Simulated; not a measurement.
# How the atoms of Si vibrate

Si, tetragonal, space group I4₁/amd (No. 141), a = 4.756 Å and c = 2.619 Å. The arrows show how the atoms move in two of the vibrations at the zone centre; half a period later all arrows turn round. Modes computed with LDA by linear response (a plane-wave cutoff of 420 eV and 20 × 20 × 20 k-points), at the computed lattice constants.

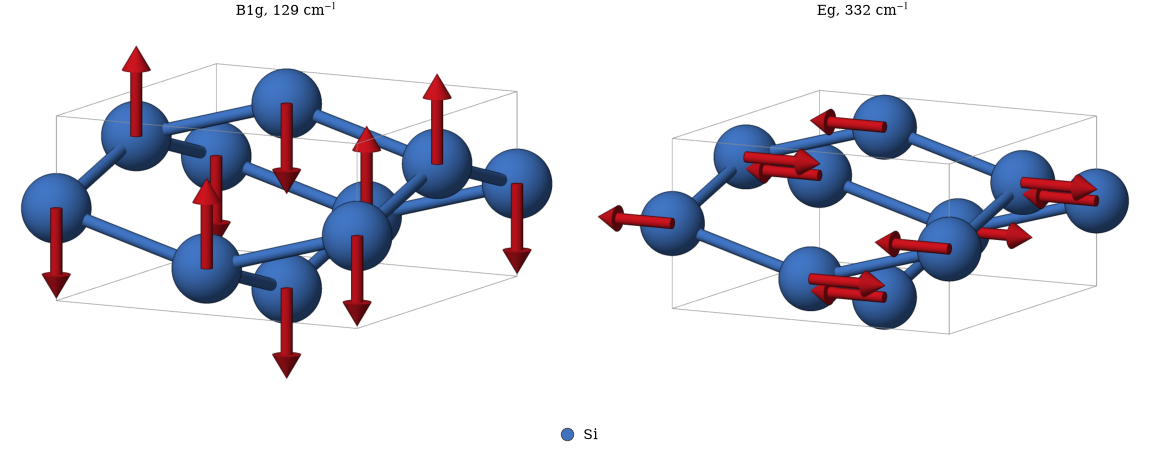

The B1g mode at 129 cm⁻¹. The Eg mode at 332 cm⁻¹ is twofold, so the motion can also point elsewhere.

This is not the usual form of Si, which has the space group Fd3̄m.

Measured cost: 29 s on 2 threads of Arm Neoverse V2, shared host (DFPT phonons, LDA, Si, 2 atoms, k-mesh 20×20×20, cutoff 420 eV).
